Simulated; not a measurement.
**SiP₂H (doublet): one geometry, many settings**

What do other methods and options give for SiP₂H (doublet) at this geometry, and how long do they take?

The runs use an electronic-structure code, Gaussian basis; the settings change from run to run.

17 further runs of the same task are left out: 3 that didn't finish, 14 set aside as unsound or not needed. Runs told in other sessions of the task aren't counted.

## (1) What is computed

The geometry is a PBE0/def2-TZVP stationary point (not a proven minimum).

4 atoms, charge 0, spin multiplicity 2.

Atoms are counted from 1 here; the program's logs count them from 0.

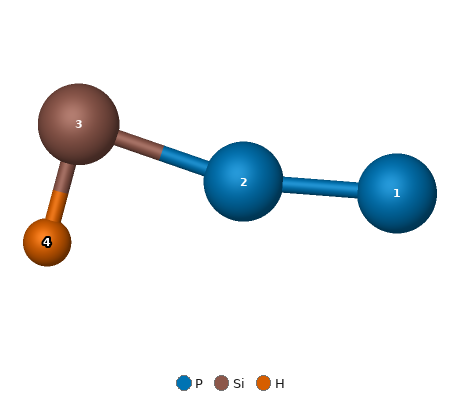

The structure; phosphorus blue, silicon brown, hydrogen orange; atoms are numbered from 1 in the order of the file.

## (2) BCCD/cc-pVDZ

in.yaml

```yaml
crystal:
  periodic: [false, false, false]
  atoms:
    - {symbol: P, position_ang: [0.000000, -0.059059, 1.943693]}
    - {symbol: P, position_ang: [0.000000, 0.156690, 0.040834]}
    - {symbol: Si, position_ang: [0.000000, -0.156639, -2.108997]}
    - {symbol: H, position_ang: [0.000000, 1.364462, -2.218417]}
basis:
  gaussian: {orbitals: cc-pVDZ}
magnetization: {spin_polarized: true, initial_magnetization: 1}
hamiltonian: {xc: {name: B3LYP}}
correlation: {method: bccd, electrons: valence}
```

Run with:

```sh
> dft run in.yaml --threads 1 --pin off --events-out ev --progress --plain --max-ram 2393MiB
```

The log of the run:

```text
Functional definition: B3LYP
  name "B3LYP"
  cite "Stephens, Devlin, Chabalowski & Frisch, J. Phys. Chem. 98, 11623 (1994) doi:10.1021/j100096a001"
  cite "Becke, Phys. Rev. A 38, 3098 (1988) doi:10.1103/PhysRevA.38.3098"
  cite "Lee, Yang & Parr, Phys. Rev. B 37, 785 (1988) doi:10.1103/PhysRevB.37.785"
  cite "Vosko, Wilk & Nusair, Can. J. Phys. 58, 1200 (1980) doi:10.1139/p80-159"
  parameter a0 = 0.2
  parameter ax = 0.72
  parameter ac = 0.81
  exchange = (1 - a0 - ax)*slater_x + ax*b88_x + a0*exact_x
  correlation = (1 - ac)*vwn_rpa_c + ac*lyp_c
614 factors; integrals over basis functions are off by at most 1.3e-3 eV
mean field evaluation 1: about -26469.8465 eV, gradient 7.9e0 eV
mean field evaluation 2: about -26469.9612 eV, gradient 7.7e0 eV
mean field evaluation 4: about -26470.3871 eV, gradient 3.7e0 eV
mean field evaluation 8: about -26470.4925 eV, gradient 1.4e-1 eV
mean field evaluation 16: about -26470.4935 eV, gradient 2.5e-3 eV
mean field evaluation 32: about -26470.3071 eV, gradient 1.6e0 eV
mean field -26470.49345474 eV, -972.7726921168 hartree, gradient 2.8e-6 eV, S^2 0.772012; 2 other end points of the search recorded, 0 dependent functions left out
15 core orbitals not correlated: weight in the atoms' cores, before any rotation towards them, 1.000 or more for the frozen orbitals, at most 0.000 for the correlated occupied ones
reference -26419.01267610 eV, -970.8808083967 hartree; 8, 7 occupied and 36, 37 virtual orbitals, 614 factors
second order -9.15333669 eV of doubles, -0.34099777 eV of singles
cycle   1  -9.31796076 eV  change    1.7e-1 eV  update   1.3e-1
cycle   2  -9.70068383 eV  change   -3.8e-1 eV  update   5.2e-2
cycle   3  -9.81993938 eV  change   -1.2e-1 eV  update   1.8e-2
cycle   4  -9.83198881 eV  change   -1.2e-2 eV  update   7.7e-3
cycle   5  -9.83317976 eV  change   -1.2e-3 eV  update   3.7e-3
cycle   6  -9.83250719 eV  change    6.7e-4 eV  update   1.9e-3
cycle   7  -9.83199156 eV  change    5.2e-4 eV  update   1.1e-3
cycle   8  -9.83193171 eV  change    6.0e-5 eV  update   6.5e-4
cycle   9  -9.83197930 eV  change   -4.8e-5 eV  update   4.4e-4
cycle  10  -9.83175985 eV  change    2.2e-4 eV  update   2.6e-4
cycle  11  -9.83164671 eV  change    1.1e-4 eV  update   1.5e-4
cycle  12  -9.83166798 eV  change   -2.1e-5 eV  update   7.3e-5
cycle  13  -9.83166889 eV  change   -9.2e-7 eV  update   3.2e-5
cycle  14  -9.83170556 eV  change   -3.7e-5 eV  update   1.8e-5
cycle  15  -9.83169805 eV  change    7.5e-6 eV  update   1.0e-5
WARN: the results are in doubt because among natural orbitals full CI differs from the method by -0.096 eV
Total energy: -26428.84437415 eV, -971.2421166358 hartree
In doubt: among natural orbitals full CI differs from the method by -0.096 eV
```

It took 6 s on 1 thread of Arm Neoverse V1, shared host.

From the report: ⟨S²⟩ of the determinant 0.772 (pure doublet: 0.75); correlation -9.8317 eV; largest double amplitude 0.08. The program marks this result as in doubt; its last lines say why.

## (3) MP2 on UHF/6-31G

in.yaml: that of step 2 with these lines changed.

```diff
@@ -8,5 +8,4 @@
 basis:
-  gaussian: {orbitals: cc-pVDZ}
+  gaussian: {orbitals: 6-31G}
 magnetization: {spin_polarized: true, initial_magnetization: 1}
-hamiltonian: {xc: {name: B3LYP}}
-correlation: {method: bccd, electrons: valence}
+correlation: {method: mp2, electrons: outside_noble_gas}
```

Launched as before.

The log of the run:

```text
Functional definition: HF
  name "HF"
  cite "Fock, Z. Phys. 61, 126 (1930) doi:10.1007/BF01340294"
  parent pbe
  exchange = exact_x
  correlation = 0
452 factors; integrals over basis functions are off by at most 2.1e-4 eV
mean field evaluation 1: about -26414.6932 eV, gradient 6.4e0 eV
mean field evaluation 2: about -26414.7005 eV, gradient 6.4e0 eV
mean field evaluation 4: about -26415.3856 eV, gradient 2.1e0 eV
mean field evaluation 8: about -26415.6144 eV, gradient 7.8e-1 eV
mean field evaluation 16: about -26415.8383 eV, gradient 2.5e-5 eV
mean field evaluation 32: about -26415.8383 eV, gradient 1.9e-4 eV
mean field evaluation 64: about -26414.4105 eV, gradient 3.3e-6 eV
mean field evaluation 96: about -26414.4104 eV, gradient 2.2e-2 eV
mean field -26415.83830949 eV, -970.7641525755 hartree, gradient 1.9e-6 eV, S^2 1.381273; 9 other end points of the search recorded, 0 dependent functions left out
15 core orbitals not correlated: weight in the atoms' cores, before any rotation towards them, 1.000 or more for the frozen orbitals, at most 0.000 for the correlated occupied ones
reference -26415.83830949 eV, -970.7641525755 hartree; 8, 7 occupied and 18, 19 virtual orbitals, 452 factors
second order -3.50899206 eV of doubles, -0.00000000 eV of singles
Total energy: -26419.34730156 eV, -970.8931056554 hartree
```

It took 1.6 s on 1 thread of Arm Neoverse V1, shared host.

From the report: ⟨S²⟩ of the determinant 1.381 (pure doublet: 0.75). The determinant of MP2 (⟨S²⟩ 1.38) is far from a pure spin state, so its energy mixes those of several spin states; that is harmless only where they are near-degenerate.

## (4) CCSD on UHF/cc-pVDZ

in.yaml: that of step 3 with these lines changed.

```diff
@@ -8,4 +8,4 @@
 basis:
-  gaussian: {orbitals: 6-31G}
+  gaussian: {orbitals: cc-pVDZ, point_charges: [{charge: -0.50, position_ang: [4.764, 0.995, -0.110]}]}
 magnetization: {spin_polarized: true, initial_magnetization: 1}
-correlation: {method: mp2, electrons: outside_noble_gas}
+correlation: {method: ccsd, electrons: outside_noble_gas}
```

The command is unchanged.

The log of the run:

```text
Functional definition: HF
  name "HF"
  cite "Fock, Z. Phys. 61, 126 (1930) doi:10.1007/BF01340294"
  parent pbe
  exchange = exact_x
  correlation = 0
614 factors; integrals over basis functions are off by at most 1.3e-3 eV
mean field evaluation 1: about -26418.7053 eV, gradient 7.2e0 eV
mean field evaluation 2: about -26418.7144 eV, gradient 7.2e0 eV
mean field evaluation 4: about -26419.5546 eV, gradient 2.4e0 eV
mean field evaluation 8: about -26419.7585 eV, gradient 6.0e-1 eV
mean field evaluation 16: about -26419.9172 eV, gradient 3.4e-4 eV
mean field evaluation 32: about -26419.9172 eV, gradient 2.3e-6 eV
mean field evaluation 64: about -26419.5257 eV, gradient 1.1e0 eV
mean field evaluation 96: about -26419.6940 eV, gradient 2.4e0 eV
mean field evaluation 128: about -26418.4582 eV, gradient 6.4e-2 eV
mean field evaluation 160: about -26418.4515 eV, gradient 4.0e0 eV
mean field evaluation 192: about -26417.1231 eV, gradient 4.2e-1 eV
mean field evaluation 224: about -26417.1415 eV, gradient 3.6e-1 eV
mean field evaluation 256: about -26416.3468 eV, gradient 6.6e0 eV
mean field evaluation 288: about -26415.7178 eV, gradient 2.0e0 eV
mean field evaluation 320: about -26417.9239 eV, gradient 1.0e-2 eV
mean field -26419.91719770 eV, -970.9140489526 hartree, gradient 2.8e-6 eV, S^2 1.341484; 8 other end points of the search recorded, 0 dependent functions left out
determinant -26419.91719770 eV, -970.9140489526 hartree, with singles and doubles -26429.00725285 eV, -971.2481023176 hartree
determinant -26418.45833892 eV, -970.8604368812 hartree, with singles and doubles -26427.48593029 eV, -971.1921947449 hartree
determinant -26417.52297462 eV, -970.8260628772 hartree, with singles and doubles -26426.93817747 eV, -971.1720651999 hartree
determinant -26417.04509472 eV, -970.8085011145 hartree, with singles and doubles -26425.39037118 eV, -971.1151843680 hartree
15 core orbitals not correlated: weight in the atoms' cores, before any rotation towards them, 1.000 or more for the frozen orbitals, at most 0.000 for the correlated occupied ones
reference -26419.91719770 eV, -970.9140489526 hartree; 8, 7 occupied and 36, 37 virtual orbitals, 614 factors
second order -7.57522740 eV of doubles, -0.00000000 eV of singles
cycle   1  -9.09306723 eV  change   -3.0e-3 eV  update   7.0e-3
cycle   2  -9.09984997 eV  change   -6.8e-3 eV  update   5.2e-3
cycle   3  -9.10358514 eV  change   -3.7e-3 eV  update   3.2e-3
cycle   4  -9.10592549 eV  change   -2.3e-3 eV  update   1.5e-3
cycle   5  -9.11009079 eV  change   -4.2e-3 eV  update   6.9e-4
cycle   6  -9.11181537 eV  change   -1.7e-3 eV  update   3.3e-4
cycle   7  -9.11204307 eV  change   -2.3e-4 eV  update   1.4e-4
cycle   8  -9.11200746 eV  change    3.6e-5 eV  update   5.8e-5
cycle   9  -9.11202543 eV  change   -1.8e-5 eV  update   2.7e-5
cycle  10  -9.11204533 eV  change   -2.0e-5 eV  update   1.4e-5
cycle  11  -9.11204627 eV  change   -9.4e-7 eV  update   7.7e-6
Total energy: -26429.02924397 eV, -971.2489104765 hartree
```

Run time: 16 s. Hardware: 1 thread of Arm Neoverse V1, shared host.

From the report: ⟨S²⟩ of the determinant 1.341 (pure doublet: 0.75); correlation -9.1120 eV; T1 0.066; largest double amplitude 0.07. The determinant of CCSD (⟨S²⟩ 1.34) is far from a pure spin state, so its energy mixes those of several spin states; that is harmless only where they are near-degenerate.

## (5) CCSD on UHF/STO-3G

in.yaml: that of step 4 with these lines changed.

```diff
@@ -8,4 +8,6 @@
 basis:
-  gaussian: {orbitals: cc-pVDZ, point_charges: [{charge: -0.50, position_ang: [4.764, 0.995, -0.110]}]}
+  gaussian: {orbitals: STO-3G, fitting: {mean_field: def2-universal-jkfit}}
 magnetization: {spin_polarized: true, initial_magnetization: 1}
-correlation: {method: ccsd, electrons: outside_noble_gas}
+correlation: {method: ccsd, electrons: valence}
+scf: {lower_state_search: off}
+output: {forces: true}
```

Launched as before.

The log of the run:

```text
Functional definition: HF
  name "HF"
  cite "Fock, Z. Phys. 61, 126 (1930) doi:10.1007/BF01340294"
  parent pbe
  exchange = exact_x
  correlation = 0
these checks for a lower state are left out or cut short: starts, cluster_reference, orbital_swaps, neighbouring_geometries, increment
402 factors; integrals over basis functions are off by at most 8.1e-3 eV
mean field evaluation 1: about -26117.8601 eV, gradient 8.1e0 eV
mean field evaluation 2: about -26118.1296 eV, gradient 7.9e0 eV
mean field evaluation 4: about -26118.8024 eV, gradient 1.5e0 eV
mean field evaluation 8: about -26118.8369 eV, gradient 6.5e-1 eV
mean field -26119.81692616 eV, -959.8855673887 hartree, gradient 7.3e-6 eV, S^2 1.762849; 0 other end points of the search recorded, 0 dependent functions left out
15 core orbitals not correlated: weight in the atoms' cores, before any rotation towards them, 0.999 or more for the frozen orbitals, at most 0.000 for the correlated occupied ones
reference -26119.81692616 eV, -959.8855673887 hartree; 8, 7 occupied and 5, 6 virtual orbitals, 402 factors
second order -2.06399184 eV of doubles, -0.00000000 eV of singles
cycle   1  -2.49044806 eV  change   -4.3e-1 eV  update   1.1e-1
cycle   2  -3.03181284 eV  change   -5.4e-1 eV  update   7.9e-2
cycle   3  -3.34001100 eV  change   -3.1e-1 eV  update   5.3e-2
cycle   4  -3.50954281 eV  change   -1.7e-1 eV  update   3.4e-2
cycle   5  -3.60412301 eV  change   -9.5e-2 eV  update   2.0e-2
cycle   6  -3.67411034 eV  change   -7.0e-2 eV  update   1.2e-2
cycle   7  -3.68808396 eV  change   -1.4e-2 eV  update   5.0e-3
cycle   8  -3.69171148 eV  change   -3.6e-3 eV  update   2.3e-3
cycle   9  -3.69326619 eV  change   -1.6e-3 eV  update   1.3e-3
cycle  10  -3.69296318 eV  change    3.0e-4 eV  update   6.6e-4
cycle  11  -3.69345515 eV  change   -4.9e-4 eV  update   3.7e-4
cycle  12  -3.69375496 eV  change   -3.0e-4 eV  update   2.1e-4
cycle  13  -3.69380211 eV  change   -4.7e-5 eV  update   1.2e-4
cycle  14  -3.69370527 eV  change    9.7e-5 eV  update   5.3e-5
cycle  15  -3.69366881 eV  change    3.6e-5 eV  update   2.3e-5
cycle  16  -3.69370323 eV  change   -3.4e-5 eV  update   1.2e-5
cycle  17  -3.69371529 eV  change   -1.2e-5 eV  update   6.3e-6
cycle  18  -3.69371544 eV  change   -1.5e-7 eV  update   2.6e-6
cycle  19  -3.69371331 eV  change    2.1e-6 eV  update   1.3e-6
cycle  20  -3.69371120 eV  change    2.1e-6 eV  update   7.6e-7
the calculation of the forces begins
Total energy: -26123.51063736 eV, -960.0213087717 hartree
Atom 0 at     0.000000    -0.059059     1.943693 Å, force     0.000000    -0.068049     0.162340 eV/Å
Atom 1 at     0.000000     0.156690     0.040834 Å, force    -0.000000    -0.038148    -0.049621 eV/Å
Atom 2 at     0.000000    -0.156639    -2.108997 Å, force     0.000000     0.712241     0.079097 eV/Å
Atom 3 at     0.000000     1.364462    -2.218417 Å, force     0.000000    -0.606044    -0.191816 eV/Å
Dipole moment:     0.000000    -0.026938     0.339517 e Å
Checks for a lower state left out: starts, cluster_reference, orbital_swaps, neighbouring_geometries, increment
```

Wall time 0.66 s (1 thread of Arm Neoverse V1, shared host).

From the report: ⟨S²⟩ of the determinant 1.763 (pure doublet: 0.75); correlation -3.6937 eV; T1 0.091; largest double amplitude 0.15. The determinant of CCSD (⟨S²⟩ 1.76) is far from a pure spin state, so its energy mixes those of several spin states; that is harmless only where they are near-degenerate.

## (6) CISD/def2-mTZVP

in.yaml

```yaml
crystal:
  periodic: [false, false, false]
  atoms:
    - {symbol: P, position_ang: [0.000000, -0.059059, 1.943693]}
    - {symbol: P, position_ang: [0.000000, 0.156690, 0.040834]}
    - {symbol: Si, position_ang: [0.000000, -0.156639, -2.108997]}
    - {symbol: H, position_ang: [0.000000, 1.364462, -2.218417]}
basis:
  gaussian: {orbitals: def2-mTZVP}
magnetization: {spin_polarized: false, initial_magnetization: 1}
correlation: {active_space: {ras: {orbitals: [7, 1, 46], electrons: 15, max_holes: 2, max_particles: 2}, fixed_orbitals: true}}
accuracy: high
scf: {lower_state_search: off}
```

Launched as before.

The log of the run:

```text
Functional definition: HF
  name "HF"
  cite "Fock, Z. Phys. 61, 126 (1930) doi:10.1007/BF01340294"
  parent pbe
  exchange = exact_x
  correlation = 0
these checks for a lower state are left out or cut short: stability, starts, cluster_reference, orbital_swaps, neighbouring_geometries, increment
1181 factors; integrals over basis functions are off by at most 7.7e-9 eV
mean field evaluation 1: about -26418.4924 eV, gradient 9.2e0 eV
mean field evaluation 2: about -26418.5088 eV, gradient 9.2e0 eV
mean field evaluation 4: about -26419.0833 eV, gradient 4.0e0 eV
mean field evaluation 8: about -26419.1868 eV, gradient 2.9e-1 eV
mean field evaluation 16: about -26419.2156 eV, gradient 1.1e-2 eV
mean field evaluation 32: about -26419.2156 eV, gradient 3.8e-8 eV
mean field -26419.21564769 eV, -970.8882674649 hartree, gradient 3.8e-8 eV, S^2 0.750000; 0 other end points of the search recorded, 0 dependent functions left out
reference -26419.21564769 eV, -970.8882674649 hartree; 23, 22 occupied and 46, 47 virtual orbitals, 1181 factors
state -26426.98087257 eV, -971.1736342159 hartree
Total energy: -26426.98087257 eV, -971.1736342159 hartree
Checks for a lower state left out: stability, starts, cluster_reference, orbital_swaps, neighbouring_geometries, increment
```

Run time: 23 s. Hardware: 1 thread of Arm Neoverse V1, shared host.

From the report: 143,262 determinants.

## (7) CCSD(T) on ROHF/def2-mTZVP

in.yaml: that of step 6 with these lines changed.

```diff
@@ -10,4 +10,2 @@
 magnetization: {spin_polarized: false, initial_magnetization: 1}
-correlation: {active_space: {ras: {orbitals: [7, 1, 46], electrons: 15, max_holes: 2, max_particles: 2}, fixed_orbitals: true}}
-accuracy: high
-scf: {lower_state_search: off}
+correlation: {method: ccsd_t, electrons: outside_noble_gas}
```

The command is unchanged.

The log of the run:

```text
Functional definition: HF
  name "HF"
  cite "Fock, Z. Phys. 61, 126 (1930) doi:10.1007/BF01340294"
  parent pbe
  exchange = exact_x
  correlation = 0
566 factors; integrals over basis functions are off by at most 1.0e-3 eV
mean field evaluation 1: about -26418.5016 eV, gradient 9.2e0 eV
mean field evaluation 2: about -26418.5100 eV, gradient 9.2e0 eV
mean field evaluation 4: about -26419.0834 eV, gradient 4.0e0 eV
mean field evaluation 8: about -26419.1866 eV, gradient 2.9e-1 eV
mean field evaluation 16: about -26419.2155 eV, gradient 1.7e-2 eV
mean field evaluation 32: about -26419.1711 eV, gradient 3.5e-1 eV
mean field evaluation 64: about -26419.2127 eV, gradient 1.4e-1 eV
mean field evaluation 96: about -26416.0737 eV, gradient 1.8e0 eV
mean field evaluation 128: about -26412.5898 eV, gradient 3.1e0 eV
mean field evaluation 160: about -26415.5779 eV, gradient 1.1e-3 eV
mean field evaluation 192: about -26413.8821 eV, gradient 6.2e-1 eV
mean field evaluation 224: about -26417.1267 eV, gradient 3.4e-1 eV
mean field evaluation 256: about -26415.5637 eV, gradient 1.8e0 eV
mean field evaluation 288: about -26412.5762 eV, gradient 7.3e-4 eV
mean field evaluation 320: about -26415.5779 eV, gradient 8.7e-3 eV
mean field evaluation 352: about -26416.1082 eV, gradient 5.8e-2 eV
mean field evaluation 384: about -26408.5022 eV, gradient 1.4e1 eV
mean field -26419.21553888 eV, -970.8882634665 hartree, gradient 7.3e-6 eV, S^2 0.750000; 11 other end points of the search recorded, 0 dependent functions left out
mean field evaluation 416: about -26419.5318 eV, gradient 6.9e-1 eV
mean field evaluation 448: about -26418.9312 eV, gradient 4.1e-1 eV
mean field evaluation 480: about -26419.4043 eV, gradient 4.3e-1 eV
mean field evaluation 512: about -26419.7440 eV, gradient 3.4e-4 eV
determinant -26419.21553888 eV, -970.8882634665 hartree, with singles and doubles -26428.24096244 eV, -971.2199416645 hartree
determinant -26418.12727427 eV, -970.8482704796 hartree, with singles and doubles -26426.78230286 eV, -971.1663369138 hartree
determinant -26417.13501369 eV, -970.8118055758 hartree, with singles and doubles -26426.27110253 eV, -971.1475506480 hartree
determinant -26416.80412947 eV, -970.7996458052 hartree, with singles and doubles -26426.20399008 eV, -971.1450843110 hartree
determinant -26416.10827917 eV, -970.7740737782 hartree, with singles and doubles -26425.58191913 eV, -971.1222236253 hartree
unrestricted determinant -26419.74404088 eV, -970.9076855565 hartree, S^2 1.3576
15 core orbitals not correlated: weight in the atoms' cores, before any rotation towards them, 1.000 or more for the frozen orbitals, at most 0.000 for the correlated occupied ones
reference -26419.21553888 eV, -970.8882634665 hartree; 8, 7 occupied and 46, 47 virtual orbitals, 566 factors
second order -7.90720781 eV of doubles, -0.09548411 eV of singles
cycle   1  -9.02443270 eV  change    9.9e-4 eV  update   4.8e-3
cycle   2  -9.02776397 eV  change   -3.3e-3 eV  update   3.3e-3
cycle   3  -9.02610611 eV  change    1.7e-3 eV  update   2.0e-3
cycle   4  -9.02776967 eV  change   -1.7e-3 eV  update   1.0e-3
cycle   5  -9.02943059 eV  change   -1.7e-3 eV  update   3.6e-4
cycle   6  -9.02995232 eV  change   -5.2e-4 eV  update   1.4e-4
cycle   7  -9.02991642 eV  change    3.6e-5 eV  update   6.0e-5
cycle   8  -9.02989918 eV  change    1.7e-5 eV  update   2.7e-5
cycle   9  -9.02988810 eV  change    1.1e-5 eV  update   1.5e-5
perturbative correction -0.55865872 eV, -0.0205303295 hartree
Total energy: -26428.80408571 eV, -971.2406360629 hartree
```

It took 20 s on 1 thread of Arm Neoverse V1, shared host.

From the report: correlation -9.5885 eV; T1 0.056; largest double amplitude 0.09.

## (8) The runs in one table

 † marks a result that the program doubts.

```tsv
level	correlated	functions	energy (eV)	time
BCCD/cc-pVDZ (on B3LYP orbitals) †	valence	59	-26428.8444	6 s
MP2 on UHF/6-31G	outside noble gas	41	-26419.3473	1.6 s
CCSD on UHF/cc-pVDZ (beside a point charge)	outside noble gas	59	-26429.0292	16 s
CCSD on UHF/STO-3G	valence	28	-26123.5106	0.66 s
CISD/def2-mTZVP	outside noble gas	69	-26426.9809	23 s
CCSD(T) on ROHF/def2-mTZVP	outside noble gas	69	-26428.8041	20 s
```

## (9) What came out

| quantity | value |
| --- | --- |
| runs | 6 |
| quickest | CCSD on UHF/STO-3G, 0.66 s |
| slowest | CISD/def2-mTZVP, 23 s |

In words: Total energies in different bases, with other cores or another treatment of relativity can't be set against each other. CISD/def2-mTZVP took 35 times as long as CCSD on UHF/STO-3G; the jobs differ in more than the method.
